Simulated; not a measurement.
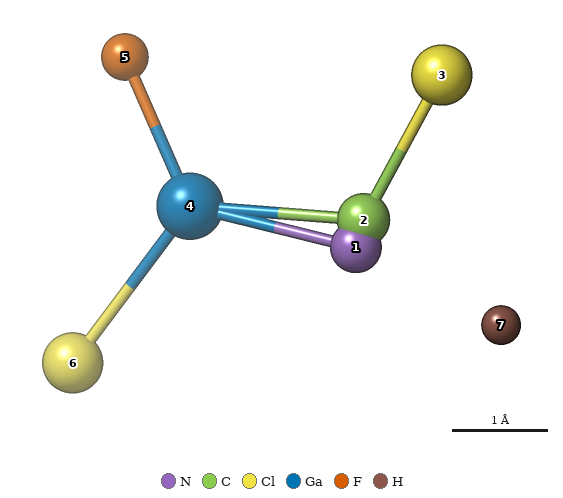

*The input geometry (ball-and-stick view, seen at a tilt; atoms are numbered from 1 in the order of the input). Sticks mark near contacts.*

Bond lengths as drawn: Cl–Ga 2.11 Å, C–Cl 1.76 Å, C–Ga 1.97 Å, C–N 0.30 Å, F–Ga 1.74 Å and Ga–N 1.94 Å.

## CHCl₂FGaN: single-point calculation

- system: CHCl₂FGaN, multiplicity 3
- method: UKS B2GP-PLYP/def2-mTZVP

Some settings of this run were made unusual or wrong on purpose. The geometry comes from this level: PBE0-D4/def2-TZVP. Figures and captions count atoms from 1; the log counts them from 0 in places.

The input
```yaml
crystal:
  periodic: [false, false, false]
  atoms:
    - {symbol: N, position_ang: [0.366903, -0.570223, 0.078418]}
    - {symbol: C, position_ang: [0.366903, -0.570223, -0.221582]}
    - {symbol: Cl, position_ang: [0.794275, -0.890438, -1.902447]}
    - {symbol: Ga, position_ang: [-0.652748, 1.081134, 0.114752]}
    - {symbol: F, position_ang: [-1.100149, 2.102072, -1.221716]}
    - {symbol: Cl, position_ang: [-1.269328, 1.737250, 2.023804]}
    - {symbol: H, position_ang: [1.194241, -2.147088, 0.471420]}
basis:
  gaussian: {orbitals: def2-mTZVP}
magnetization: {spin_polarized: true, initial_magnetization: 2}
hamiltonian: {xc: {name: B2GP-PLYP}}
accuracy: high
output: {forces: true}
```

Hardware: 4 threads of Intel Xeon, 15 GiB of memory available, shared host.

Run as:
```bash
dft run in.yaml --threads 4 --pin off --events-out ev --progress --plain --max-ram 10444MiB
```

Output
```
Functional definition: B2GP-PLYP
  name "B2GP-PLYP"
  cite "Karton, Tarnopolsky, Lamère, Schatz & Martin, J. Phys. Chem. A 112, 12868 (2008) doi:10.1021/jp801805p"
  cite "Becke, Phys. Rev. A 38, 3098 (1988) doi:10.1103/PhysRevA.38.3098"
  cite "Lee, Yang & Parr, Phys. Rev. B 37, 785 (1988) doi:10.1103/PhysRevB.37.785"
  parameter a = 0.65
  parameter c = 0.36
  exchange = (1 - a)*b88_x + a*exact_x
  correlation = (1 - c)*lyp_c + c*(mp2_os + mp2_ss)
2550 factors; integrals over basis functions are off by at most 2.1e-8 eV
mean field evaluation 1: about -82149.2211 eV, gradient 5.4e1 eV
mean field evaluation 2: about -82149.3499 eV, gradient 5.4e1 eV
mean field evaluation 4: about -82158.0402 eV, gradient 1.2e1 eV
mean field evaluation 8: about -82158.4654 eV, gradient 4.0e-1 eV
mean field evaluation 16: about -82158.4841 eV, gradient 3.0e-2 eV
mean field evaluation 32: about -82158.4841 eV, gradient 6.5e-5 eV
mean field evaluation 64: about -82158.4676 eV, gradient 6.2e-1 eV
mean field -82158.48413763 eV, -3019.2686030373 hartree, gradient 6.6e-8 eV, S^2 2.029322; 4 other end points of the search recorded, 0 dependent functions left out
22 core orbitals not correlated: weight in the atoms' cores, before any rotation towards them, 0.995 or more for the frozen orbitals, at most 0.003 for the correlated occupied ones
reference -82158.48415768 eV, -3019.2686037740 hartree; 23, 21 occupied and 95, 97 virtual orbitals, 2550 factors
second order -26.70815439 eV of doubles, -0.00000000 eV of singles
the calculation of the forces begins
Total energy: -82168.09909326 eV, -3019.6219461393 hartree
Atom 0 at     0.366903    -0.570223     0.078418 Å, force     6.973725    -8.334237  3458.372847 eV/Å
Atom 1 at     0.366903    -0.570223    -0.221582 Å, force    -4.747151     2.223174 -3449.520277 eV/Å
Atom 2 at     0.794275    -0.890438    -1.902447 Å, force     3.138668    -2.374267   -10.551370 eV/Å
Atom 3 at    -0.652748     1.081134     0.114752 Å, force    -5.317481     8.680063     0.453344 eV/Å
Atom 4 at    -1.100149     2.102072    -1.221716 Å, force    -0.114225     0.356783    -0.433739 eV/Å
Atom 5 at    -1.269328     1.737250     2.023804 Å, force    -0.361218     0.306144     0.984923 eV/Å
Atom 6 at     1.194241    -2.147088     0.471420 Å, force     0.427682    -0.857660     0.694272 eV/Å
Dipole moment:    -0.147710     0.133661     0.390058 e Å
```

What the run reported

```tsv
quantity	value
outcome	converged
total energy	−82168.0991 eV
mean-field energy	−82158.4842 eV
⟨S²⟩	2.029
SCF solution under orbital rotations	stable
largest force (length of the vector)	3458.390 eV/Å
dipole moment	2.10 D
wall time	26 s (CPU time 1.7 min)
peak memory	1.1 GiB
```

What went wrong

A setting was made wrong on purpose: two atoms are placed far too close. The run converged all the same; its numbers are those of the faulty input and shouldn't be used.
